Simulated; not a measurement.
**A series of single points on CaMg**

System: CaMg (2 atoms in the cell).
Method: DFT LDA, scalar-relativistic, plane waves, PAW, no spin polarisation.

The 5 runs differ only in the geometry, by a shift of atoms along one path in a fixed cell. The shift s is measured from run 3: Mg2 moves along the Cartesian direction (0.00, 0.71, 0.71), and Ca1 with it in fixed proportion. The structure derives from a Materials Project entry.

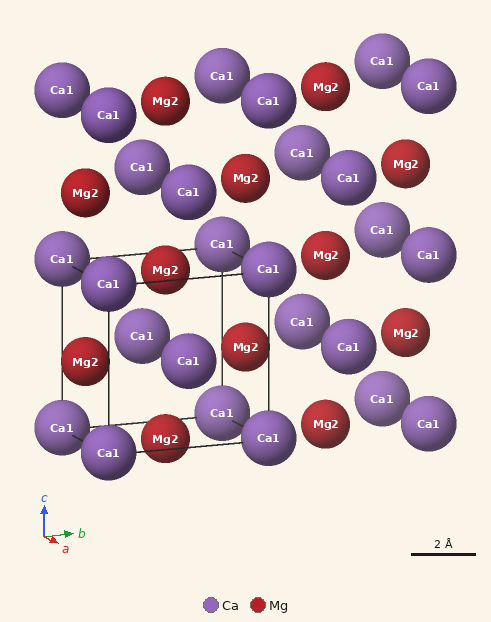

Figure 1. The structure of run 3 (spheres-only view of the cell 2 times as large as that of the calculation, set on its symmetry axes, repeated 1 × 2 × 2, seen slightly off an axis; atoms are numbered from 1 in the order of the input).

### Input of run 3
```yaml
crystal:
  lattice:
    - [3.8582716525, 0.0, 0.0]
    - [0.0, 3.8582716525, 0.0]
    - [0.0, 0.0, 3.8582716525]
  atoms:
    - { symbol: Ca, position: [0.0, 0.0128258732, 0.0128258732] }
    - { symbol: Mg, position: [0.5, 0.4788506338, 0.4788506338] }
basis:
  ecutwfc: 520.0
kpoints:
  mp_grid: { grid: [12, 12, 12] }
hamiltonian:
  xc: lda
scf:
  occupations: { method: gaussian, width: 0.15 }
output:
  forces: true
  stress: true
  eigenvalues: true
```

Command:
```bash
dft run input.yaml --threads 1 --pin off --max-ram 2048MiB --backend cpu --events-out ev --progress --plain --runs-dir out
```

Run 4 differs from it as follows:
```diff
-    - { symbol: Ca, position: [0.0, 0.0128258732, 0.0128258732] }
-    - { symbol: Mg, position: [0.5, 0.4788506338, 0.4788506338] }
+    - { symbol: Ca, position: [0.0, 0.0085505821, 0.0085505821] }
+    - { symbol: Mg, position: [0.5, 0.4859004225, 0.4859004225] }
```

### Results, with one run withheld

```csv
run,shift s of Mg2 (Å),"free energy per atom, from the lowest run given (meV)",pressure (GPa),force along the path (eV/Å)
1,−0.0769,58.62,0.71,1.298
2,−0.0385,36.33,0.47,1.022
3,0.0000,19.25,0.27,0.756
4,0.0385,?,?,?
5,0.0769,0.00,0.05,0.248
```

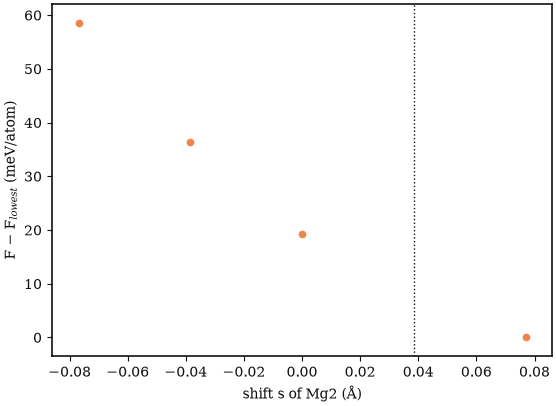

Figure 2. Free energy per atom of the runs given; the dotted line marks run 4.

What should run 4 give?

A quadratic polynomial in the coordinate, fitted to the 4 runs given, misses them by at most 0.07 meV per atom. With x = s + 0.0096, it reads F = 23.014 − 413.72 x + 1708.3 x² (meV per atom). At run 4 it gives 7.07 meV per atom, and the run itself gives 7.18. The slope of the fit gives a force −dF/ds of 0.499 eV/Å along the path (summed over the atoms that move), and the printed forces give 0.499 eV/Å. The fit has no minimum inside this range.

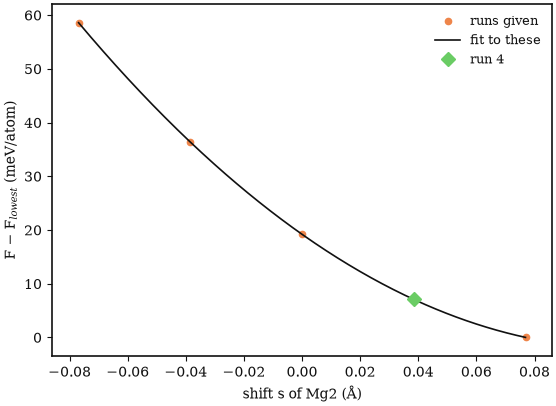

Figure 3. The fit and the withheld run.

### Output, shortened to warnings, some set-up lines, iterations and results (run 4)
```
Basis set: ecut = 520 eV, 1551 PW (Γ)
Symmetry: 4 space group operations
k-points: 301 of 1728 (time reversal used)
Initial density: superposition of atomic densities (neutral atoms: chi_scale 0, normalization atom), corrected by the library's trained network
[...]
SCF iter   1: F=—  HF=-3674.409818 eV  |F-HF|=—  |Δ(HF+E_count)|=         —  Δρ=4.83e-3  dr2=5.36e-3  ethr=1.77e-3  ⟨swp⟩=5.8  Hψ=25645  notcnv=0
SCF iter   2: F=—  HF=-3674.406194 eV  |F-HF|=—  |Δ(HF+E_count)|=   3.62e-3  Δρ=2.27e-3  dr2=1.41e-3  ethr=2.68e-5  ⟨swp⟩=2.0  Hψ=8135  notcnv=0
SCF iter   3: F=—  HF=-3674.405867 eV  |F-HF|=—  |Δ(HF+E_count)|=   3.27e-4  Δρ=3.55e-4  dr2=3.65e-5  ethr=7.07e-6  ⟨swp⟩=2.0  Hψ=7250  notcnv=0
SCF iter   4: F=—  HF=-3674.405879 eV  |F-HF|=—  |Δ(HF+E_count)|=   1.25e-5  Δρ=9.67e-5  dr2=4.93e-6  ethr=1.82e-7  ⟨swp⟩=2.0  Hψ=5715  notcnv=0
SCF iter   5: F=-3674.405878 eV  HF=-3674.405878 eV  |F-HF|=4.05e-8  |Δ(HF+E_count)|=   9.73e-7  Δρ=1.41e-5  dr2=9.41e-8  ethr=2.46e-8  ⟨swp⟩=2.0  Hψ=6096  notcnv=0
SCF iter   6: F=-3674.405878 eV  HF=-3674.405878 eV  |F-HF|=2.22e-10  |Δ(HF+E_count)|=   8.16e-9  Δρ=1.62e-6  dr2=5.62e-10  ethr=4.70e-10  ⟨swp⟩=3.2  Hψ=16900  notcnv=0
SCF 1 converged in 6 iterations: F = -3674.405878 eV  dr2 = 5.62e-10
SCF converged after 6 iterations
Free energy (F): -3674.405878 eV
Harris-Foulkes:  -3674.405878 eV  (|F-HF|=2.22e-10)
Internal energy: -3674.386712 eV  (E = F + TS)
E sigma→0 (E₀):  -3674.396295 eV
Entropy (-TS):   -0.019166 eV (-9.583 meV/atom)
Fermi energy:    5.715860 eV
--- Per-component energies (eV) ---
  E_band       = -513.070657
  E_kinetic    = 352.284993
  E_local      = -2438.114067  (includes V_loc(G=0)·N_el)
  E_nonlocal   = 164.146293
  E_hartree    = 854.652638
  E_xc         = -162.694407
  E_vxc        = -205.715188  (∫ρ·V_xc dr)
  E_paw        = -1087.682217  (= ΣΔE_a)
  E_vpaw       = -94.977861  (= ΣTr[D̂ρ^β])
  E_aug_tail   = -0.000004  (compensation charges beyond the density's cutoff)
  E_ewald      = -1357.413586
  E_core_change = 0.433645  (= ΣΔE_core)
  E_smearing   = -0.019166  (= −TS)
  E_closure    = -0.000000  (closes the sum)
  Σ components = -3674.405878   (vs F -3674.405878, Δ=0.00e0)
--- Forces (eV/Å), atoms counted from 1 ---
  atom   1  Ca     0.00000000    -0.21981509    -0.21981509
  atom   2  Mg     0.00000000     0.21981613     0.21981613
  max |Σ_I F_I| component: 1.04e-6 eV/Å
--- Stress (GPa, compression-positive) ---
        0.188449      -0.000000      -0.000000
       -0.000000       0.103256       0.126950
       -0.000000       0.126950       0.103256
  P = ⅓ Tr σ = 0.1317 GPa (1.317 kbar)
```

Time and hardware: 5 timed runs behind this (LDA single point; inputs of 2 atoms) took 6.2 to 8 s of wall time each (median 6.5 s), on one thread of AMD EPYC 9R45 (Zen 5). The hosts were shared with other jobs. The program was a development build.
